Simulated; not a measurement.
# MgF2 (P4_2/mnm): Ag_Mg, q = 0, part 2 of 2

Aim: the structure, spin and electronic states of Ag_Mg in MgF2 (P4_2/mnm) with charge 0. The model is a cell of 72 host atoms with 1 Mg taken out and 1 Ag put in.

Plane-wave PAW DFT, PBEsol; relaxation and single points of a defect supercell.

So far: The structure; Relaxing the atoms, PBEsol.

### 3. Single point on the relaxed structure

Level of this step: plane-wave PAW DFT, PBEsol; single point of a neutral defect supercell on the structure relaxed with PBEsol; PAW set soft_1.

Defect states can disperse in a cell of this size, so the energy is taken again at a 2×2×2 shifted mesh, on the relaxed structure. This run also reports how far each state near the gap is spread, and the spin density at the nuclei.

The sampling is now a 2×2×2 shifted mesh.

The input, q0_M1.point/input.yaml:

```yaml
crystal:
  checkpoint: "../q0_M1.relax.run"
  host: checkpoint
basis:
  ecutwfc: 420
  xc_grid: 2
hamiltonian:
  xc: pbesol
  pseudopotentials: { kind: paw, paw: { folder: soft_1 }, xc_functional: pbe }
kpoints:
  mp_grid: { grid: [2, 2, 2], shift: [0.5, 0.5, 0.5] }
magnetization:
  spin_polarized: true
  initial_magnetization: 1
  spin_locking: { lock_magnetization: hard }
scf:
  occupations: { method: fermi_dirac, width: 0.01 }
  max_iter: 80
output:
  forces: true
  eigenvalues: true
  charged_corrections:
    epsilon: [2.03, 2.03, 2.06]
    static_epsilon: [5.73, 5.73, 4.84]
    defect_position: [0.5, 0.5, 0.666667]
  eigenstates: { localisation: true }
  populations: true
  efg: {}
checkpoint:
  read: "../q0_M1.relax.run"
  write: "../q0_M1.point.run"
  compress: false
  write_wavefunctions: false
  write_every: 100000
```

Command:

```console
$ dft run input.yaml --threads 4 --pin off --max-ram 15073MiB --backend cpu --events-out ev --progress --plain --runs-dir out
```

Numbers of over 12 decimals in the logs are rounded to 6 here.

What it wrote:

```text
[...]
crystal.checkpoint: the structure is that of <dir>, a `relax` run, at its step 7: its result, under pbesol at a charge of 0 e; 72 atoms read, 0 with a starting moment; crystal.structure_sha256 for this input is
Ag: output.efg is read without spin–orbit coupling, which moves field gradients at and beside such atoms by some per cent and up to a factor of two; PAW files take it under magnetization.noncollinear and magnetization.spin_orbit
[...]
Crystal: 72 atoms, lattice volume = 791.292 Å³
Basis set: ecut = 420 eV, 15483 PW (Γ), exchange–correlation on 128×128×128 points (8 copies of the dense FFT grid, shifted against one another)
Bands: 365, of which v1, the nominal top of the filled ones, is band 293 counted from 1 (292 counted from 0)
Symmetry: 1 space group operations
[...]
k-points: 4 of 8 (time reversal used)
[...]
Stability of the state it starts from, as read at its close in the collinear treatment: not read negative (Ritz values of 1 − χ₀K, real part plus size of imaginary part, from 1.1 to 1.4, by its mixing steps under no symmetry); [...]
Starting moments: Σ|m| = 1 μB on 72 of 72 sites; this step starts from the density that it was given
[...]
iter 1 solved again at ethr=1.88e-8 eV; its pass at ethr=3.10e-3 eV (dr2=1.10e-4 eV) is discarded
[...]
SCF iter   5: F=-90032.942196 eV  HF=-90032.942196 eV  |F-HF|=1.12e-9  |Δ(HF+E_count)|=   4.73e-9  Δρ=4.87e-7 (↑4.87e-7 ↓4.81e-7)  dr2=3.83e-9  dr2_m=4.70e-10  M=1.000 μB ∫|m|=1.066 μB  ethr=6.15e-12  ⟨swp⟩=3.0  Hψ=6688  notcnv=0
SCF 1 converged in 5 iterations: F = -90032.942196 eV  dr2 = 3.83e-9
[...]
SCF converged after 5 iterations
Magnetization: 1.0000 μB (293.0000 up, 292.0000 down)
Absolute magnetization: 1.0615 μB (∫|ρ↑−ρ↓|, with the PAW one-centre terms)
[...]
Per-site moments (μB) at R_I (Å): [(-2.221683669014875e-6, 0.819865), (2.681551968453301e-7, 0.816768), (-2.4943613347346262e-5, 0.820594), [... 69 left out ...]
Free energy (F): -90032.942196 eV
[...]
Internal energy: -90032.942196 eV  (E = F + TS)
E sigma→0 (E₀):  -90032.942196 eV
Entropy (-TS):   -0.000000 eV (-0.000 meV/atom)
Fermi energy:    4.330942 (↑ 6.788245, ↓ 4.330942) eV
[...]
--- Forces (eV/Å), atoms counted from 1 ---
  atom   1  Mg     0.00102975     0.00162916    -0.00038442
  atom   2  Mg     0.00037050     0.00007533    -0.00088818
  [... 12 atoms left out ...]
  atom  15  F      0.00332087     0.00487088    -0.00005478
  [... 12 atoms left out ...]
  atom  28  F      0.00016799    -0.00088012    -0.00131129
  [... 5 atoms left out ...]
  atom  34  F     -0.00022364    -0.00046289     0.00056211
  [... 13 atoms left out ...]
  atom  48  F     -0.00022311     0.00093634    -0.00205215
  [... 4 atoms left out ...]
  atom  53  F     -0.00182198    -0.00053752    -0.00009757
  atom  54  F     -0.00052112     0.00056156     0.00214916
  [... 1 atom left out ...]
  atom  56  Mg    -0.00001410    -0.00009986     0.00165746
  [... 5 atoms left out ...]
  atom  62  Mg     0.00021989    -0.00021743    -0.00131014
  [... 5 atoms left out ...]
  atom  68  Ag     0.00071277     0.00099558    -0.00025683
  [... 2 atoms left out ...]
  atom  71  F     -0.00399276    -0.00513519     0.00073205
  [... 1 atom left out ...]
  max |Σ_I F_I| component: 1.93e-6 eV/Å
--- PAW observables at the nuclei: V_zz in 10²¹ V/m², potentials from the cell's mean, atoms counted from 1 ---
  [... 28 lines on atoms farther from the defect left out ...]
  atom  15  F  V_zz =   +10.956485   η = 0.6445   by run symmetry: allowed
            electrostatic potential = -734.987312 V   contact ρ = 3115.746369 e/Å³   contact ρ_s (e/Å³): all electrons +0.584963, valence +0.818732
  [... 24 lines on atoms farther from the defect left out ...]
  atom  28  F  V_zz =    -6.366971   η = 0.5308   by run symmetry: allowed
[...]
atom  34  F  V_zz =    -5.896935   η = 0.4579   by run symmetry: allowed
[...]
atom  48  F  V_zz =    -5.897182   η = 0.4584   by run symmetry: allowed
[...]
atom  53  F  V_zz =    -4.792666   η = 0.3367   by run symmetry: allowed
[...]
atom  54  F  V_zz =    -6.367478   η = 0.5309   by run symmetry: allowed
[...]
atom  56  Mg V_zz =    +0.455410   η = 0.3137   by run symmetry: allowed
[...]
atom  62  Mg V_zz =    +0.455093   η = 0.3056   by run symmetry: allowed
[...]
atom  68  Ag V_zz =   +25.859503   η = 0.2653   by run symmetry: allowed
[...]
atom  71  F  V_zz =   +10.954934   η = 0.6446   by run symmetry: allowed
[...]
--- Band table (eV; the first three rows and the last of 8) ---
[...]
[... further k-points left out ...]
--- Löwdin populations: 72 sites ---
  site symbol       q [e]    m [muB]
     0     Mg      8.3444    -0.0000
     1     Mg      8.3437    -0.0000
  [... 12 atoms left out ...]
    14      F      7.6615     0.1172
  [... 12 atoms left out ...]
    27      F      7.7258     0.0456
  [... 5 atoms left out ...]
    33      F      7.7370     0.0324
  [... 13 atoms left out ...]
    47      F      7.7370     0.0324
  [... 4 atoms left out ...]
    52      F      7.7757    -0.0000
    53      F      7.7258     0.0456
  [... 1 atom left out ...]
    55     Mg      8.3442    -0.0001
  [... 5 atoms left out ...]
    61     Mg      8.3442    -0.0001
  [... 5 atoms left out ...]
    67     Ag     17.7673     0.5877
  [... 2 atoms left out ...]
    70      F      7.6615     0.1172
  [... 1 atom left out ...]
  spilling = 0.004241 (of n_electrons = 585.000000)
```

It took 3 min on 4 threads of Arm Neoverse V1, shared host; peak memory 5.4 GiB; 12 min of CPU time.

Under PBEsol at a 2×2×2 shifted mesh the largest force component on this structure is 0.01 eV/Å.

States next to the filling edge at the first k-point, on the run's own zero (eigenstates.tsv). The participation number counts the atoms that a state is spread over, of 72; bands count from 0.

```csv
spin,band,energy (eV),occupation,participation,largest share on,share
down,286,2.189,1.00,21.6,F48,0.09
down,287,2.348,1.00,42.8,F21,0.04
down,288,2.517,1.00,1.7,Ag68,0.77
down,289,2.634,1.00,3.6,Ag68,0.49
down,290,2.730,1.00,3.2,Ag68,0.53
down,291,4.174,1.00,2.7,Ag68,0.57
down,292,4.489,0.00,2.7,Ag68,0.59
down,293,9.697,0.00,39.1,Ag68,0.10
down,294,10.692,0.00,33.0,Ag68,0.12
down,295,11.151,0.00,55.1,F33,0.03
down,296,11.227,0.00,59.4,F3,0.03
up,287,2.253,1.00,2.1,Ag68,0.69
up,288,2.334,1.00,42.1,Ag68,0.04
up,289,2.485,1.00,4.8,Ag68,0.41
up,290,2.560,1.00,4.5,Ag68,0.44
up,291,3.660,1.00,3.3,Ag68,0.51
up,292,3.920,1.00,2.9,Ag68,0.55
up,293,9.660,0.00,34.2,Ag68,0.11
up,294,10.649,0.00,33.2,Ag68,0.12
up,295,11.148,0.00,55.1,F33,0.03
up,296,11.223,0.00,59.1,F3,0.03
up,297,11.846,0.00,45.8,Ag68,0.06
```

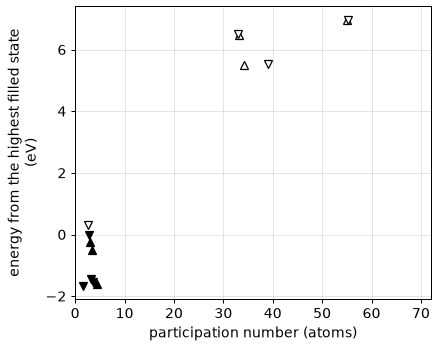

States next to the filling edge at the first k-point: energy against spread. Filled marks are occupied, open marks empty; triangles up and down are the spins.

Under PBEsol at the first k-point of a 2×2×2 shifted mesh, the highest filled state is spin down, spread over 3 of 72 atoms, and the lowest empty one, 0.32 eV above it, is spin down, spread over 3 of 72 atoms.

Löwdin populations of the atoms near the centre, and their excess over far atoms of the same element, which can also hold differences between inequivalent host sites (the log counts sites from 0):

```csv
atom,distance from the centre (Å),electrons,excess
Ag68,0.00,17.767,-
F15,2.05,7.662,-0.115
F71,2.06,7.662,-0.115
F54,2.22,7.726,-0.050
F28,2.22,7.726,-0.050
F48,2.24,7.737,-0.039
F34,2.25,7.737,-0.039
Mg62,3.11,8.344,0.000
```

The largest moments in the atoms' spheres: Ag68 0.56, F15 0.11, F71 0.11, F28 0.04, F54 0.04, F48 0.03 μB.

Contact couplings A = (2/3) μ0 ge μB gN μN ρs / (2S h), for each element's most abundant magnetic isotope:

```csv
atom,isotope,distance from the centre (Å),contact spin density (e/Å³),A (MHz)
F15,19F,2.05,0.585,364.7
F71,19F,2.06,0.585,364.7
F28,19F,2.22,0.135,84.4
F54,19F,2.22,0.135,84.4
Ag68,107Ag,0.00,-2.16,58.1
F48,19F,2.24,0.0853,53.2
F34,19F,2.25,0.0853,53.2
F17,19F,4.57,0.0255,15.9
F69,19F,4.57,0.0254,15.9
F27,19F,4.73,0.00190,1.2
```

From the caveats of place-levels on the PBEsol run of this state at a 2×2×2 shifted mesh, each cut to its opening words:

- charge 0 (1 μB): its alignment with the host at atomic sites is doubtful: the mean over the far sites moves by +0.0676 eV from their farther parts to their nearer, more than [...]
- charge 0 (1 μB): flagged: stability check not made

### 4. Results

| Property | Result |
| --- | --- |
| charge | 0 |
| total moment | 1.00 μB, locked in the input |
| energy gained in the first finished relaxation of this state as set up | 2.43 eV, from the randomly displaced start |
| largest displacement from the ideal sites | 0.25 Å |
| neighbours of Ag68 | F 2.06, F 2.06, F 2.22, F 2.22, F 2.24, F 2.24 Å |
| move of Ag68 off its site | 0.00 Å |
| highest filled state at the first k-point | spin down, spread over 3 of 72 atoms |
| lowest empty state at the first k-point | 0.32 eV above it, spin down, spread over 3 of 72 atoms |
| largest moment in an atom's sphere | 0.56 μB on Ag68 |
| largest contact hyperfine coupling | 365 MHz (19F, F15) |

**Reading.** At charge 0 the cell relaxes by 2.43 eV from its start (a figure that depends in part on that start) in its first finished relaxation; after the last one (PBEsol) atoms stand up to 0.25 Å from the ideal sites; at the first k-point the highest filled state is spread over 3 of 72 atoms and the lowest empty one lies 0.32 eV above it. place-levels (PBEsol) holds charge 0 at 1 μB, and puts (+1/0) at 0.97 eV and (0/−1) at 3.17 eV above the valence top, with a gap of 6.89 eV. The energy fell by 2.429 eV from the randomly displaced start; against the sites as typed, F34 ends farthest off, by 0.25 Å, once the mean shift is taken out. What this leaves open: PBEsol makes the gap too small and tends to spread out bound carriers; spin–orbit coupling, which can matter with heavy atoms, is left out.

[Logs are printed without paths, hosts, clocks, repeated set-up lines and the standing remarks that a program may print on its own settings, such as how far it seeks lower states.]

[Hosts, paths, dates, database ids (printed as entryN), source tags and the programs' standing remarks are cut or masked in the printed files.]

[A defect's name tells the site on which it was built; relaxed atoms can leave that site.]

[For some hosts the program warned that the k-mesh of the response run may be too coarse for force constants and the static dielectric constant; such warnings are not shown here.]
